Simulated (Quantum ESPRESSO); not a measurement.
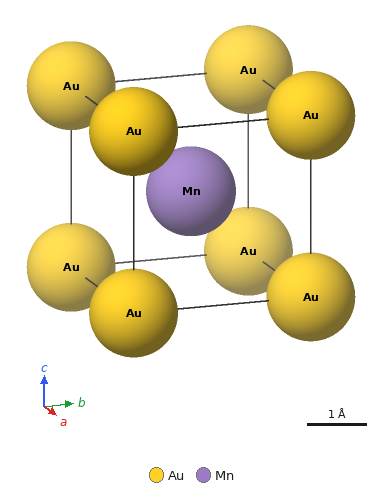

The input geometry (spheres-only view of the cell of the calculation, seen slightly off an axis). An atom can appear more than once, as a periodic image.

Run report: MnAu, band-structure run (part 1 of 2)

System: MnAu (2 atoms in the cell).
Method: Kohn-Sham DFT of a periodic cell, PBEsol, GBRV 1.5 PBEsol, spin-polarised (Quantum ESPRESSO 7.5).

The structure derives from a Materials Project entry.

### Input
```
&CONTROL
  calculation = 'scf'
  prefix = 'pwscf'
  outdir = './tmp'
  pseudo_dir = './pseudo'
  tprnfor = .true.
  tstress = .true.
  disk_io = 'low'
/
&SYSTEM
  ibrav = 0
  nat = 2
  ntyp = 2
  ecutwfc = 45
  ecutrho = 360
  nbnd = 23
  occupations = 'smearing'
  smearing = 'fd'
  degauss = 0.00367493
  nspin = 2
  starting_magnetization(1) = 0
  starting_magnetization(2) = 0.2667
/
&ELECTRONS
  conv_thr = 4d-10
  electron_maxstep = 120
  mixing_beta = 0.3
/
ATOMIC_SPECIES
Au   196.9666 au_pbesol_v1.uspp.F.UPF
Mn    54.9380 mn_pbesol_v1.5.uspp.F.UPF
CELL_PARAMETERS angstrom
   3.2077580700    0.0000000000    0.0000000000
   0.0000000000    3.2077580700    0.0000000000
   0.0000000000    0.0000000000    3.2077580700
ATOMIC_POSITIONS crystal
Au     0.0000000000    0.0000000000    0.0000000000
Mn     0.5000000000    0.5000000000    0.5000000000
K_POINTS automatic
8 8 8 0 0 0
```

### File bands.in
```
&CONTROL
  calculation = 'bands'
  prefix = 'pwscf'
  outdir = './tmp'
  pseudo_dir = './pseudo'
  disk_io = 'low'
  verbosity = 'high'
/
&SYSTEM
  ibrav = 0
  nat = 2
  ntyp = 2
  ecutwfc = 45
  ecutrho = 360
  nbnd = 23
  occupations = 'smearing'
  smearing = 'fd'
  degauss = 0.00367493
  nspin = 2
  starting_magnetization(1) = 0
  starting_magnetization(2) = 0.2667
/
&ELECTRONS
  conv_thr = 1d-08
  electron_maxstep = 120
  mixing_beta = 0.3
  diago_full_acc = .true.
  startingwfc = 'random'
/
ATOMIC_SPECIES
Au   196.9666 au_pbesol_v1.uspp.F.UPF
Mn    54.9380 mn_pbesol_v1.5.uspp.F.UPF
CELL_PARAMETERS angstrom
   3.2077580700    0.0000000000    0.0000000000
   0.0000000000    3.2077580700    0.0000000000
   0.0000000000    0.0000000000    3.2077580700
ATOMIC_POSITIONS crystal
Au     0.0000000000    0.0000000000    0.0000000000
Mn     0.5000000000    0.5000000000    0.5000000000
K_POINTS crystal
60
 0.0000000000  0.0000000000  0.0000000000 1
 0.0000000000  0.0714285714  0.0000000000 1
 0.0000000000  0.1428571429  0.0000000000 1
 0.0000000000  0.2142857143  0.0000000000 1
 0.0000000000  0.2857142857  0.0000000000 1
 0.0000000000  0.3571428571  0.0000000000 1
 0.0000000000  0.4285714286  0.0000000000 1
 0.0000000000  0.5000000000  0.0000000000 1
 0.0714285714  0.5000000000  0.0000000000 1
 0.1428571429  0.5000000000  0.0000000000 1
 0.2142857143  0.5000000000  0.0000000000 1
 0.2857142857  0.5000000000  0.0000000000 1
 0.3571428571  0.5000000000  0.0000000000 1
 0.4285714286  0.5000000000  0.0000000000 1
 0.5000000000  0.5000000000  0.0000000000 1
 0.4545454545  0.4545454545  0.0000000000 1
 0.4090909091  0.4090909091  0.0000000000 1
 0.3636363636  0.3636363636  0.0000000000 1
 0.3181818182  0.3181818182  0.0000000000 1
 0.2727272727  0.2727272727  0.0000000000 1
 0.2272727273  0.2272727273  0.0000000000 1
 0.1818181818  0.1818181818  0.0000000000 1
 0.1363636364  0.1363636364  0.0000000000 1
 0.0909090909  0.0909090909  0.0000000000 1
 0.0454545455  0.0454545455  0.0000000000 1
 0.0000000000  0.0000000000  0.0000000000 1
 0.0357142857  0.0357142857  0.0357142857 1
 0.0714285714  0.0714285714  0.0714285714 1
 0.1071428571  0.1071428571  0.1071428571 1
 0.1428571429  0.1428571429  0.1428571429 1
 0.1785714286  0.1785714286  0.1785714286 1
 0.2142857143  0.2142857143  0.2142857143 1
 0.2500000000  0.2500000000  0.2500000000 1
 0.2857142857  0.2857142857  0.2857142857 1
 0.3214285714  0.3214285714  0.3214285714 1
 0.3571428571  0.3571428571  0.3571428571 1
 0.3928571429  0.3928571429  0.3928571429 1
 0.4285714286  0.4285714286  0.4285714286 1
 0.4642857143  0.4642857143  0.4642857143 1
 0.5000000000  0.5000000000  0.5000000000 1
 0.4545454545  0.5000000000  0.4545454545 1
 0.4090909091  0.5000000000  0.4090909091 1
 0.3636363636  0.5000000000  0.3636363636 1
 0.3181818182  0.5000000000  0.3181818182 1
 0.2727272727  0.5000000000  0.2727272727 1
 0.2272727273  0.5000000000  0.2272727273 1
 0.1818181818  0.5000000000  0.1818181818 1
 0.1363636364  0.5000000000  0.1363636364 1
 0.0909090909  0.5000000000  0.0909090909 1
 0.0454545455  0.5000000000  0.0454545455 1
 0.0000000000  0.5000000000  0.0000000000 1
 0.5000000000  0.5000000000  0.0000000000 1
 0.5000000000  0.5000000000  0.0625000000 1
 0.5000000000  0.5000000000  0.1250000000 1
 0.5000000000  0.5000000000  0.1875000000 1
 0.5000000000  0.5000000000  0.2500000000 1
 0.5000000000  0.5000000000  0.3125000000 1
 0.5000000000  0.5000000000  0.3750000000 1
 0.5000000000  0.5000000000  0.4375000000 1
 0.5000000000  0.5000000000  0.5000000000 1
```

Run as:
```bash
OMP_NUM_THREADS=1 mpirun -n 2 pw.x -nk 2 -in pw.in > pw.out
OMP_NUM_THREADS=1 mpirun -n 2 pw.x -nk 2 -in bands.in > bands.out
```

### The program's output
```
This program is part of the open-source Quantum ESPRESSO suite
     for quantum simulation of materials; please cite
         "P. Giannozzi et al., J. Phys.:Condens. Matter 21 395502 (2009);
         "P. Giannozzi et al., J. Phys.:Condens. Matter 29 465901 (2017);
         "P. Giannozzi et al., J. Chem. Phys. 152 154105 (2020);
          URL
     in publications or presentations arising from this work. More details at

     Message from routine setup:
     using ibrav=0 with symmetry is DISCOURAGED, use correct ibrav instead

     K-points division:     npool     =       2
     Subspace diagonalization in iterative solution of the eigenvalue problem:
     a serial algorithm will be used

     G-vector sticks info
     --------------------
     sticks:   dense  smooth     PW     G-vecs:    dense   smooth      PW
     Sum        1049     517    177                25677     9045    1647

     Using Slab Decomposition

     bravais-lattice index     =            0
     lattice parameter (alat)  =       6.0618  a.u.
     unit-cell volume          =     222.7416 (a.u.)^3
     number of atoms/cell      =            2
     number of atomic types    =            2
     number of electrons       =        26.00
     number of Kohn-Sham states=           23
     kinetic-energy cutoff     =      45.0000  Ry
     charge density cutoff     =     360.0000  Ry
     scf convergence threshold =      4.0E-10
     mixing beta               =       0.3000
     number of iterations used =            8  plain     mixing
     Exchange-correlation= SLA  PW   PSX  PSC
                           (   1   4  10   8   0   0   0)

     celldm(1)=   6.061784  celldm(2)=   0.000000  celldm(3)=   0.000000
     celldm(4)=   0.000000  celldm(5)=   0.000000  celldm(6)=   0.000000

     crystal axes: (cart. coord. in units of alat)
               a(1) = (   1.000000   0.000000   0.000000 )
               a(2) = (   0.000000   1.000000   0.000000 )
               a(3) = (   0.000000   0.000000   1.000000 )

     reciprocal axes: (cart. coord. in units 2 pi/alat)
               b(1) = (  1.000000  0.000000  0.000000 )
               b(2) = (  0.000000  1.000000  0.000000 )
               b(3) = (  0.000000  0.000000  1.000000 )

     PseudoPot. # 1 for Au read from file:
     au_pbesol_v1.uspp.F.UPF
     Pseudo is Ultrasoft + core correction, Zval = 11.0
     Generated by new atomic code, or converted to UPF format
     Using radial grid of  985 points,  7 beta functions with:
                l(1) =   0
                l(2) =   0
                l(3) =   1
                l(4) =   1
                l(5) =   2
                l(6) =   2
                l(7) =   3
     Q(r) pseudized with  6 coefficients,  rinner =    1.900   1.900   1.900
                                                       1.900   1.900   1.900
                                                       1.900

     PseudoPot. # 2 for Mn read from file:
     mn_pbesol_v1.5.uspp.F.UPF
     Pseudo is Ultrasoft + core correction, Zval = 15.0
     Generated by new atomic code, or converted to UPF format
     Using radial grid of  859 points,  6 beta functions with:
                l(1) =   0
                l(2) =   0
                l(3) =   1
                l(4) =   1
                l(5) =   2
                l(6) =   2
     Q(r) pseudized with  8 coefficients,  rinner =    0.950   0.950   0.950
                                                       0.950   0.950

     atomic species   valence    mass     pseudopotential
     Au               11.00   196.96660     Au( 1.00)
     Mn               15.00    54.93800     Mn( 1.00)

     Starting magnetic structure
     atomic species   magnetization
     Au              0.000
     Mn              0.267

     48 Sym. Ops., with inversion, found

   Cartesian axes

     site n.     atom                  positions (alat units)
         1        Au     tau(   1) = (   0.0000000   0.0000000   0.0000000  )
         2        Mn     tau(   2) = (   0.5000000   0.5000000   0.5000000  )

     number of k points=    35  Fermi-Dirac smearing, width (Ry)=  0.0037
                       cart. coord. in units 2pi/alat
        k(    1) = (   0.0000000   0.0000000   0.0000000), wk =   0.0019531
        k(    2) = (   0.0000000   0.0000000   0.1250000), wk =   0.0117188
        k(    3) = (   0.0000000   0.0000000   0.2500000), wk =   0.0117188
        k(    4) = (   0.0000000   0.0000000   0.3750000), wk =   0.0117188
        k(    5) = (   0.0000000   0.0000000  -0.5000000), wk =   0.0058594
        k(    6) = (   0.0000000   0.1250000   0.1250000), wk =   0.0234375
        k(    7) = (   0.0000000   0.1250000   0.2500000), wk =   0.0468750
        k(    8) = (   0.0000000   0.1250000   0.3750000), wk =   0.0468750
        k(    9) = (   0.0000000   0.1250000  -0.5000000), wk =   0.0234375
        k(   10) = (   0.0000000   0.2500000   0.2500000), wk =   0.0234375
        k(   11) = (   0.0000000   0.2500000   0.3750000), wk =   0.0468750
        k(   12) = (   0.0000000   0.2500000  -0.5000000), wk =   0.0234375
        k(   13) = (   0.0000000   0.3750000   0.3750000), wk =   0.0234375
        k(   14) = (   0.0000000   0.3750000  -0.5000000), wk =   0.0234375
        k(   15) = (   0.0000000  -0.5000000  -0.5000000), wk =   0.0058594
        k(   16) = (   0.1250000   0.1250000   0.1250000), wk =   0.0156250
        k(   17) = (   0.1250000   0.1250000   0.2500000), wk =   0.0468750
        k(   18) = (   0.1250000   0.1250000   0.3750000), wk =   0.0468750
        k(   19) = (   0.1250000   0.1250000  -0.5000000), wk =   0.0234375
        k(   20) = (   0.1250000   0.2500000   0.2500000), wk =   0.0468750
        k(   21) = (   0.1250000   0.2500000   0.3750000), wk =   0.0937500
        k(   22) = (   0.1250000   0.2500000  -0.5000000), wk =   0.0468750
        k(   23) = (   0.1250000   0.3750000   0.3750000), wk =   0.0468750
        k(   24) = (   0.1250000   0.3750000  -0.5000000), wk =   0.0468750
        k(   25) = (   0.1250000  -0.5000000  -0.5000000), wk =   0.0117188
        k(   26) = (   0.2500000   0.2500000   0.2500000), wk =   0.0156250
        k(   27) = (   0.2500000   0.2500000   0.3750000), wk =   0.0468750
        k(   28) = (   0.2500000   0.2500000  -0.5000000), wk =   0.0234375
        k(   29) = (   0.2500000   0.3750000   0.3750000), wk =   0.0468750
        k(   30) = (   0.2500000   0.3750000  -0.5000000), wk =   0.0468750
        k(   31) = (   0.2500000  -0.5000000  -0.5000000), wk =   0.0117188
        k(   32) = (   0.3750000   0.3750000   0.3750000), wk =   0.0156250
        k(   33) = (   0.3750000   0.3750000  -0.5000000), wk =   0.0234375
        k(   34) = (   0.3750000  -0.5000000  -0.5000000), wk =   0.0117188
        k(   35) = (  -0.5000000  -0.5000000  -0.5000000), wk =   0.0019531

     Dense  grid:    25677 G-vectors     FFT dimensions: (  40,  40,  40)

     Smooth grid:     9045 G-vectors     FFT dimensions: (  25,  25,  25)

     Check: negative core charge=   -0.000009
     Generating pointlists ...
     new r_m :   0.3572 (alat units)  2.1655 (a.u.) for type    1
     new r_m :   0.3572 (alat units)  2.1655 (a.u.) for type    2

     Initial potential from superposition of free atoms

     starting charge      25.4998, renormalised to      26.0000
     Starting wfcs are   22 randomized atomic wfcs +    1 random wfcs

     Self-consistent Calculation

     iteration #  1     ecut=    45.00 Ry     beta= 0.30
     Davidson diagonalization with overlap
     ethr =  1.00E-02,  avg # of iterations =  4.6

     total energy              =    -325.72143103 Ry
     estimated scf accuracy    <       0.61685276 Ry

     total magnetization       =     3.90 Bohr mag/cell
     absolute magnetization    =     3.95 Bohr mag/cell

     iteration #  2     ecut=    45.00 Ry     beta= 0.30
     Davidson diagonalization with overlap
     ethr =  2.37E-03,  avg # of iterations =  1.8

     total energy              =    -325.80809182 Ry
     estimated scf accuracy    <       0.02354341 Ry

     total magnetization       =     4.00 Bohr mag/cell
     absolute magnetization    =     4.09 Bohr mag/cell

     iteration #  3     ecut=    45.00 Ry     beta= 0.30
     Davidson diagonalization with overlap
     ethr =  9.06E-05,  avg # of iterations =  3.3

     negative rho (up, down):  0.000E+00 7.331E-05

     total energy              =    -325.81573719 Ry
     estimated scf accuracy    <       0.00535373 Ry

     total magnetization       =     4.04 Bohr mag/cell
     absolute magnetization    =     4.14 Bohr mag/cell

     iteration #  4     ecut=    45.00 Ry     beta= 0.30
     Davidson diagonalization with overlap
     ethr =  2.06E-05,  avg # of iterations =  3.4

     negative rho (up, down):  0.000E+00 1.328E-04

     total energy              =    -325.81635034 Ry
     estimated scf accuracy    <       0.00090196 Ry

     total magnetization       =     4.06 Bohr mag/cell
     absolute magnetization    =     4.19 Bohr mag/cell

     iteration #  5     ecut=    45.00 Ry     beta= 0.30
     Davidson diagonalization with overlap
     ethr =  3.47E-06,  avg # of iterations =  4.4

     negative rho (up, down):  0.000E+00 1.729E-04

     total energy              =    -325.81656224 Ry
     estimated scf accuracy    <       0.00011568 Ry

     total magnetization       =     4.07 Bohr mag/cell
     absolute magnetization    =     4.20 Bohr mag/cell

     iteration #  6     ecut=    45.00 Ry     beta= 0.30
     Davidson diagonalization with overlap
     ethr =  4.45E-07,  avg # of iterations =  2.1

     negative rho (up, down):  0.000E+00 1.764E-04

     total energy              =    -325.81658922 Ry
     estimated scf accuracy    <       0.00007167 Ry

     total magnetization       =     4.08 Bohr mag/cell
     absolute magnetization    =     4.21 Bohr mag/cell

     iteration #  7     ecut=    45.00 Ry     beta= 0.30
     Davidson diagonalization with overlap
     ethr =  2.76E-07,  avg # of iterations =  2.2

     negative rho (up, down):  0.000E+00 1.767E-04

     total energy              =    -325.81660585 Ry
     estimated scf accuracy    <       0.00000559 Ry

     total magnetization       =     4.08 Bohr mag/cell
     absolute magnetization    =     4.22 Bohr mag/cell

     iteration #  8     ecut=    45.00 Ry     beta= 0.30
     Davidson diagonalization with overlap
     ethr =  2.15E-08,  avg # of iterations =  2.1

     negative rho (up, down):  0.000E+00 1.765E-04

     total energy              =    -325.81660689 Ry
     estimated scf accuracy    <       0.00000299 Ry

     total magnetization       =     4.09 Bohr mag/cell
     absolute magnetization    =     4.23 Bohr mag/cell

     iteration #  9     ecut=    45.00 Ry     beta= 0.30
     Davidson diagonalization with overlap
     ethr =  1.15E-08,  avg # of iterations =  1.2

     negative rho (up, down):  0.000E+00 1.765E-04

     total energy              =    -325.81660733 Ry
     estimated scf accuracy    <       0.00000004 Ry

     total magnetization       =     4.09 Bohr mag/cell
     absolute magnetization    =     4.23 Bohr mag/cell

     iteration # 10     ecut=    45.00 Ry     beta= 0.30
     Davidson diagonalization with overlap
     ethr =  1.67E-10,  avg # of iterations =  4.9

     negative rho (up, down):  0.000E+00 1.765E-04

     total energy              =    -325.81660737 Ry
     estimated scf accuracy    <       0.00000005 Ry

     total magnetization       =     4.09 Bohr mag/cell
     absolute magnetization    =     4.23 Bohr mag/cell

     iteration # 11     ecut=    45.00 Ry     beta= 0.30
     Davidson diagonalization with overlap
     ethr =  1.67E-10,  avg # of iterations =  1.2

     negative rho (up, down):  0.000E+00 1.765E-04

     total energy              =    -325.81660738 Ry
     estimated scf accuracy    <          1.2E-09 Ry

     total magnetization       =     4.09 Bohr mag/cell
     absolute magnetization    =     4.23 Bohr mag/cell

     iteration # 12     ecut=    45.00 Ry     beta= 0.30
     Davidson diagonalization with overlap
     ethr =  4.66E-12,  avg # of iterations =  2.1

     negative rho (up, down):  0.000E+00 1.764E-04

     Magnetic moment per site  (integrated on atomic sphere of radius R)
     atom   1 (R=0.357)  charge=  9.1109  magn=  0.0808
     atom   2 (R=0.357)  charge= 13.5889  magn=  3.9084

     End of self-consistent calculation

 ------ SPIN UP ------------

          k = 0.0000 0.0000 0.0000 (  1141 PWs)   bands (ev):

   -66.5898 -35.4331 -35.4331 -35.4331   5.3227   8.3511   8.3511  10.2920
    10.2920  10.2920  12.2577  12.2577  13.1313  13.1313  13.1313  20.7383
    20.7383  20.7383  26.0883  27.8437  27.8437  32.2286  32.2287

          k = 0.0000 0.0000 0.1250 (  1145 PWs)   bands (ev):

   -66.5896 -35.4367 -35.4329 -35.4329   5.5921   8.4461   8.4958  10.2550
    10.2550  10.3584  12.1413  12.3025  12.9129  12.9129  13.0492  19.1664
    21.3045  21.3045  26.6698  27.6773  29.1305  31.8995  32.3604

          k = 0.0000 0.0000 0.2500 (  1141 PWs)   bands (ev):

   -66.5890 -35.4455 -35.4324 -35.4324   6.3450   8.7051   8.8746  10.1660
    10.1660  10.5380  11.8292  12.4063  12.4593  12.4593  12.8320  16.5681
    22.7845  22.7845  26.7715  27.2805  31.3943  31.8475  31.8476

          k = 0.0000 0.0000 0.3750 (  1141 PWs)   bands (ev):

   -66.5884 -35.4544 -35.4319 -35.4319   7.3421   9.0308   9.3377  10.0774
    10.0774  10.7591  11.4487  12.0780  12.0780  12.4812  12.5732  14.3190
    24.8060  24.8060  26.9017  26.9464  29.4270  29.8224  29.8224

          k = 0.0000 0.0000-0.5000 (  1140 PWs)   bands (ev):

   -66.5882 -35.4580 -35.4317 -35.4317   7.8909   9.2009   9.6154  10.0408
    10.0408  10.8715  11.2554  11.9356  11.9356  12.4297  12.4452  13.3473
    26.6245  26.6245  26.7519  27.4906  27.9080  27.9080  27.9944

          k = 0.0000 0.1250 0.1250 (  1137 PWs)   bands (ev):

   -66.5894 -35.4366 -35.4363 -35.4327   5.8546   8.5518   8.6227  10.1486
    10.1970  10.4624  12.1381  12.2705  12.5956  12.7005  13.1623  19.6591
    19.6775  21.8028  27.1338  29.0445  29.0622  31.1957  32.0570

          k = 0.0000 0.1250 0.2500 (  1140 PWs)   bands (ev):

   -66.5888 -35.4452 -35.4359 -35.4321   6.5802   8.7824   8.9943  10.0251
    10.0772  10.5495  11.9261  12.2584  12.2809  12.3804  13.0734  17.0022
    20.9159  23.1519  26.8764  28.7651  29.6130  31.2765  32.1165

          k = 0.0000 0.1250 0.3750 (  1138 PWs)   bands (ev):

   -66.5882 -35.4540 -35.4353 -35.4316   7.5230   9.0379   9.2847   9.9437
    10.1836  10.5251  11.6360  11.9880  12.1982  12.5141  12.8175  14.6284
    22.5062  25.0647  26.0405  27.7637  28.9731  29.9002  30.7431

          k = 0.0000 0.1250-0.5000 (  1142 PWs)   bands (ev):

   -66.5880 -35.4576 -35.4351 -35.4313   8.0555   9.0904   9.2950   9.9173
    10.4833  10.5399  11.5109  11.8595  12.3149  12.6038  12.6485  13.4045
    23.8872  24.7442  26.9126  27.3552  27.8896  28.9883  30.6890

          k = 0.0000 0.2500 0.2500 (  1141 PWs)   bands (ev):

   -66.5882 -35.4449 -35.4440 -35.4315   7.1865   8.8371   9.4222   9.8161
     9.9932  10.3622  12.0396  12.0762  12.2701  12.3207  13.2417  17.5084
    18.6737  24.2025  25.6999  27.9594  29.8680  32.0703  32.1542

          k = 0.0000 0.2500 0.3750 (  1138 PWs)   bands (ev):

   -66.5877 -35.4530 -35.4436 -35.4308   7.8607   8.7055   9.6902   9.7663
    10.0642  10.5545  11.9053  12.0434  12.4967  12.5515  13.1671  15.2777
    19.7155  23.6997  25.7974  27.5078  28.9188  29.9515  33.0093

          k = 0.0000 0.2500-0.5000 (  1134 PWs)   bands (ev):
```

Cost: the PBEsol band structure behind this (2 atoms in its input) needed 47 s (wall time) on 2 MPI ranks of Arm Neoverse V1. The host was shared with other jobs, which can slow a run.
